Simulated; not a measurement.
Single-point calculation of C

- system: C (4 atoms in the cell)
- method: DFT r2SCAN, scalar-relativistic, plane waves, PAW, no spin polarisation

The structure derives from an entry of the Crystallography Open Database. It belongs to a series of runs on one base structure; here: mode 4 (537.4 1/cm) frozen in, largest displacement +0.150 A. Figures and captions count atoms from 1; the log counts them from 0 in places.

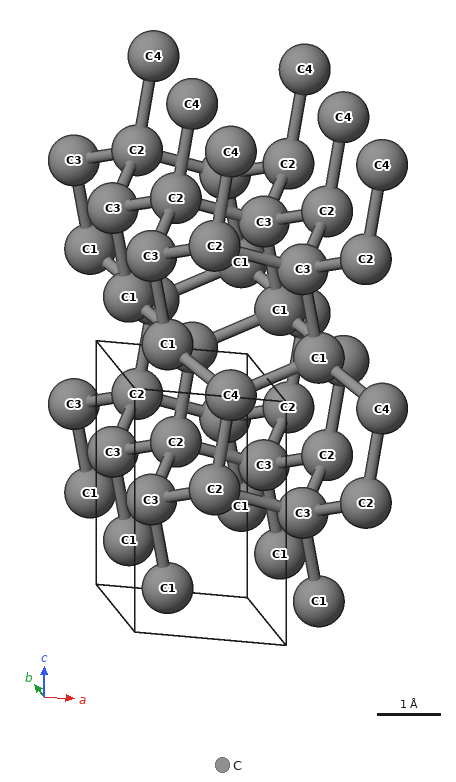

*The structure (ball-and-stick view of the cell of the calculation, repeated 2 × 3 × 2, seen slightly off an axis; atoms are numbered from 1 in the order of the input). An atom can appear more than once, as a periodic image.*

## The input
```yaml
crystal:
  lattice:
    - [2.5220988435, 0.0, 0.0]
    - [-1.2610494217, 2.1842016693, 0.0]
    - [0.0, 0.0, 4.1186]
  atoms:
    - { symbol: C, position: [0.3996682675, 0.7152272088, 0.0625] }
    - { symbol: C, position: [0.6003317325, 0.2847727912, 0.5625] }
    - { symbol: C, position: [0.2669983992, 0.6181061245, 0.4375] }
    - { symbol: C, position: [0.7330016008, 0.3818938755, 0.9375] }
basis:
  ecutwfc: 500
kpoints:
  mp_grid: { grid: [12, 12, 6] }
hamiltonian:
  xc: r2scan
scf:
  occupations: { method: gaussian, width: 0.05 }
output:
  forces: true
  stress: true
  eigenvalues: true
  write_density: true
  write_potential: true
  elf: true
  volumetric_format: npy
```

Launch command:
```bash
dft run input.yaml --threads 2 --pin off --max-ram 5120MiB --backend cpu --events-out ev --progress --plain --runs-dir out
```

## Log
```
Engine: dft, aarch64-unknown-linux-gnu
Pseudopotentials: kind: paw
Pseudopotential: C, paw, valence charge 4, recommended cutoff 500 eV (meta_gga), C.paw
Functional definition: r2SCAN
  parameter k0 = 0.174
  parameter k1 = 0.065
  parameter a1 = 4.9479
  exchange = r2scan_x(k0 = k0, k1 = k1, a1 = a1)
  correlation = r2scan_c
Crystal: 4 atoms, lattice volume = 22.688 Å³
Basis set: ecut = 500 eV, 573 PW (Γ), exchange–correlation on 80×80×128 points (64 copies of the dense FFT grid, shifted against one another)
Bands: 12, of which v1, the nominal top of the filled ones, is band 8 counted from 1 (7 counted from 0)
Symmetry: 2 space group operations
Space group: P21 (ITA 4), of the structure as read, at distance tolerance 2.8e-5 Å
k-points: 296 of 864 (time reversal used)
Non-local potential: C, projectors of the file, l = 0: 2, l = 1: 2, l = 2: 1
PAW form: soft (Blöchl's): semilocal exchange-correlation on the pseudo side does not see the compensation charge
PAW frozen core: C, regenerated for the run's functional (the file was generated under x = pbe(κ = 0.804, μ = 0.2195149727645171), c = pbe(β = 0.06672455060314922))
PAW one-centre angular grid: C, 302 points (default); XC on 239 of its mesh's 2573 points in the sphere
Initial density: superposition of atomic densities (neutral atoms: chi_scale 0, normalization atom), corrected by the library's trained network
Initial wavefunctions: pseudopotential atomic-orbital guess
Functional: x = r2scan, c = r2scan; τ floored in thin density (d = 2e-4 eV/Å³)
SCF iter   1: F=—  HF=-1005.388444 eV  |F-HF|=—  |Δ(HF+E_count)|=         —  Δρ=1.01e-2  dr2=7.41e-3  dr2_τ=7.31e-1  ethr=1.77e-3  ⟨swp⟩=6.1  Hψ=21307  notcnv=0
preconditioner: auto → none  [insulator: Δε(μ)=3.213 eV  Ē_g=17.689 eV  σ=0.050 eV  W_gap=1.00  n_scr=2 (ndim 8)  ℏωp=31.2 eV  f_vac=0.000  D(μ)=0.00/eV (n_scr^D=0)  ε∞_Penn≈4.1]
SCF iter   2: F=—  HF=-1005.503017 eV  |F-HF|=—  |Δ(HF+E_count)|=   1.15e-1  Δρ=5.95e-3  dr2=2.38e-3  dr2_τ=1.43e-4  ethr=4.63e-5  ⟨swp⟩=2.0  Hψ=9472  notcnv=0
SCF iter   3: F=—  HF=-1005.503146 eV  |F-HF|=—  |Δ(HF+E_count)|=   1.29e-4  Δρ=9.84e-4  dr2=6.81e-5  dr2_τ=1.62e-5  ethr=1.48e-5  ⟨swp⟩=2.0  Hψ=5878  notcnv=0
SCF iter   4: F=—  HF=-1005.503178 eV  |F-HF|=—  |Δ(HF+E_count)|=   3.20e-5  Δρ=1.61e-4  dr2=1.57e-6  dr2_τ=1.70e-7  ethr=4.25e-7  ⟨swp⟩=2.0  Hψ=5898  notcnv=0
SCF iter   5: F=—  HF=-1005.503180 eV  |F-HF|=—  |Δ(HF+E_count)|=   2.03e-6  Δρ=3.84e-5  dr2=1.80e-7  dr2_τ=2.46e-8  ethr=9.79e-9  ⟨swp⟩=2.8  Hψ=6205  notcnv=0
SCF iter   6: F=-1005.503180 eV  HF=-1005.503180 eV  |F-HF|=2.21e-9  |Δ(HF+E_count)|=   3.81e-9  Δρ=1.07e-5  dr2=9.27e-9  dr2_τ=1.66e-9  ethr=6.25e-10  ⟨swp⟩=9.4  Hψ=22336  notcnv=0
SCF 1 converged in 6 iterations: F = -1005.503180 eV  dr2 = 9.27e-9
  greatest PAW one-centre occupation: 0.659 electrons in one spin orbital (limit 2), on the C atom at site 1 (counted from 0), in its partial waves of l = 0
```

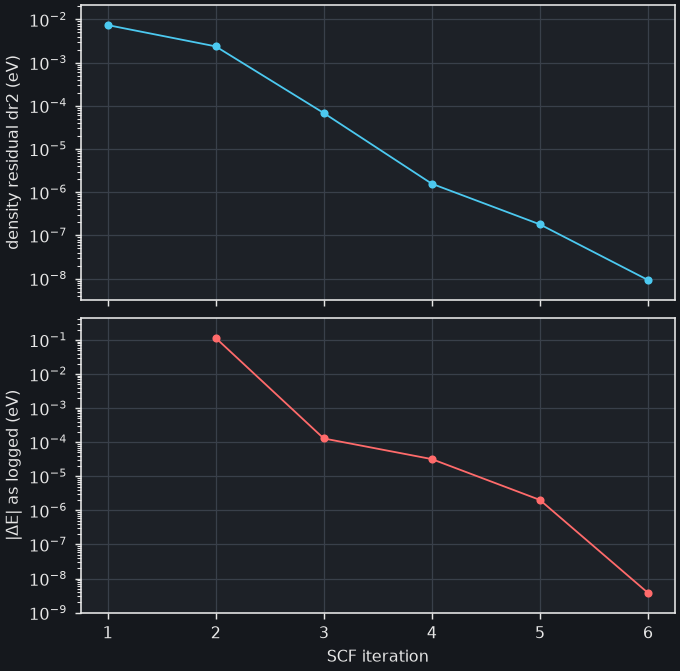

*Convergence of the self-consistent field: density residual dr2 and size of the energy change against the SCF iteration.*

The residual falls at every step.

```
SCF converged after 6 iterations
Free energy (F): -1005.503180 eV
Harris-Foulkes:  -1005.503180 eV  (|F-HF|=2.21e-9)
Internal energy: -1005.503180 eV  (E = F + TS)
E sigma→0 (E₀):  -1005.503180 eV
Fermi energy:    15.157822 eV
--- Per-component energies (eV) ---
  E_band       = 61.781310
  E_kinetic    = 367.328202
  E_local      = -239.298083  (includes V_loc(G=0)·N_el)
  E_nonlocal   = 105.067252
  E_hartree    = 52.670054
  E_xc         = -191.487821
  E_vxc        = -264.585420  (∫ρ·V_xc dr)
  E_paw        = -402.691250  (= ΣΔE_a)
  E_vpaw       = -26.024787  (= ΣTr[D̂ρ^β])
  E_aug_tail   = 0.000017  (compensation charges beyond the density's cutoff)
  E_vtau       = 13.954259  (kinetic-family band-sum trace: ∫τ·v_τ [+ j·A + Jᵃ·Aᵃ] dr)
  E_ewald      = -696.992456
  E_core_change = -0.099095  (= ΣΔE_core)
  E_smearing   = -0.000000  (= −TS)
  E_closure    = -0.000000  (closes the sum)
  Σ components = -1005.503180   (vs F -1005.503180, Δ=0.00e0)
--- Forces (eV/Å), atoms counted from 1 ---
  atom   1  C     -1.27504264    -1.39610561     0.05354290
  atom   2  C      1.27504264     1.39610561     0.05354290
  atom   3  C      1.51641909     1.39573444    -0.05354822
  atom   4  C     -1.51641909    -1.39573444    -0.05354822
  max |Σ_I F_I| component: 1.06e-5 eV/Å
--- Stress (GPa, compression-positive) ---
      -11.242980      -4.296627       0.000000
       -4.296627     -11.104316       0.000000
        0.000000       0.000000      16.813816
  P = ⅓ Tr σ = -1.8445 GPa (-18.445 kbar)
--- Band table (eV; the first three rows and the last of 296) ---
  k-point 0: bands = ["-9.3795", "-3.4092", "-0.5966", "10.2583", "10.4060", "12.9311", "13.3777", "13.5236", "18.8417", "18.9636", "19.5529", "22.1512"]
  k-point 1: bands = ["-9.1775", "-4.5788", "0.9149", "10.4122", "10.5212", "12.2636", "12.7001", "13.0686", "19.1603", "19.2273", "20.1784", "22.1313"]
  k-point 2: bands = ["-8.5740", "-6.2154", "3.5566", "9.5142", "10.8574", "10.9620", "12.1412", "12.3475", "19.8728", "19.9854", "20.9515", "22.0673"]
  k-point 295: bands = ["-2.4289", "-2.4289", "-0.0420", "-0.0420", "7.7176", "7.7176", "9.3151", "9.3151", "19.3463", "19.3463", "20.6502", "20.6502"]
```

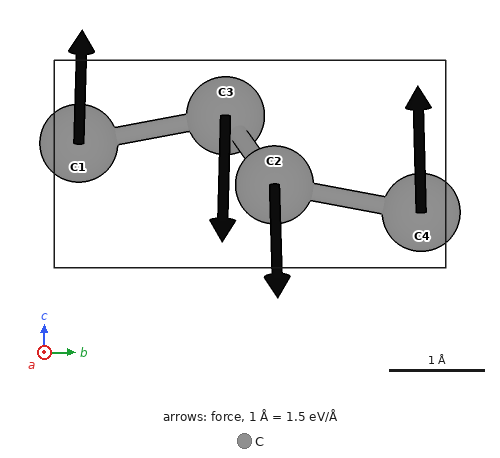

*Forces on the atoms as black arrows (ball-and-stick view of the cell of the calculation, set on other vectors, along the a axis; atoms are numbered from 1 in the order of the input).*

The largest act on C3, C4 (2.06 eV/Å); C1, C2 (1.89 eV/Å). The geometry is not a stationary point of this energy.

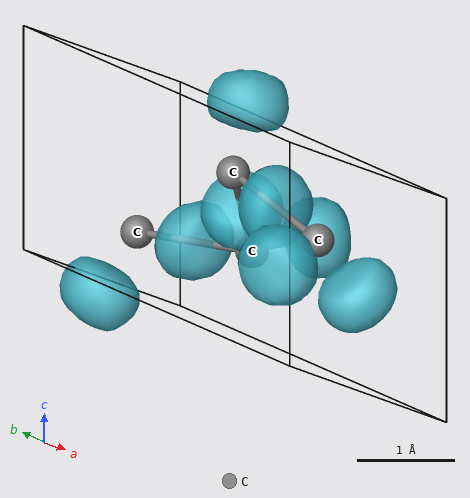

*Isosurface of the ELF at 0.8 (cyan), seen at an oblique angle. Only the valence region is drawn (cores and ρ < 0.01 e/Å³ removed). Sticks mark near contacts. The outline is the cell set on symmetry axes.*

The ELF exceeds this value in eight regions between bonded C–C atoms (shared pairs), counted in one cell of 4 atoms. Profiles from the grid: C–C (1.54 Å): the ELF peaks at about 0.95 between the atoms, which marks localised, shared-pair bonding. Core electrons are frozen (PAW), so the fields are smoothed inside the atomic spheres.

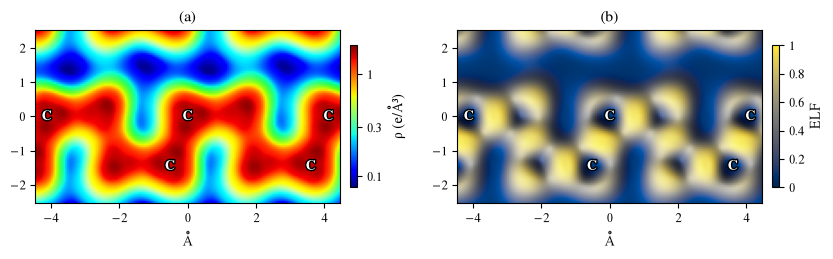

*(a) valence charge density (pseudo); (b) ELF on the (101) plane of the conventional cell.*

Atoms in the plane: C. C–C (1.54 Å): ρ is about 1.7 e/Å³ halfway; the ELF peaks at about 0.95 between the atoms, which marks a covalent bond. Away from the nuclei the density in this plane falls to 0.08 e/Å³ at its lowest.

## Key numbers

| quantity | value |
| --- | --- |
| outcome | converged |
| space group (tolerance 0.01 Å) | P2₁ (4) |
| electrons treated | 16 |
| free energy | −1005.5032 eV |
| Fermi energy | 15.158 eV |
| gap on the k-point mesh | 3.27 eV |
| pressure | −1.84 GPa |
| largest force (length of the vector) | 2.062 eV/Å |
| hardware | 2 threads of Arm Neoverse V2, 24 GiB of memory available, shared host |
| wall time | 9.1 s (CPU time 18 s) |
| peak memory | 0.44 GiB |
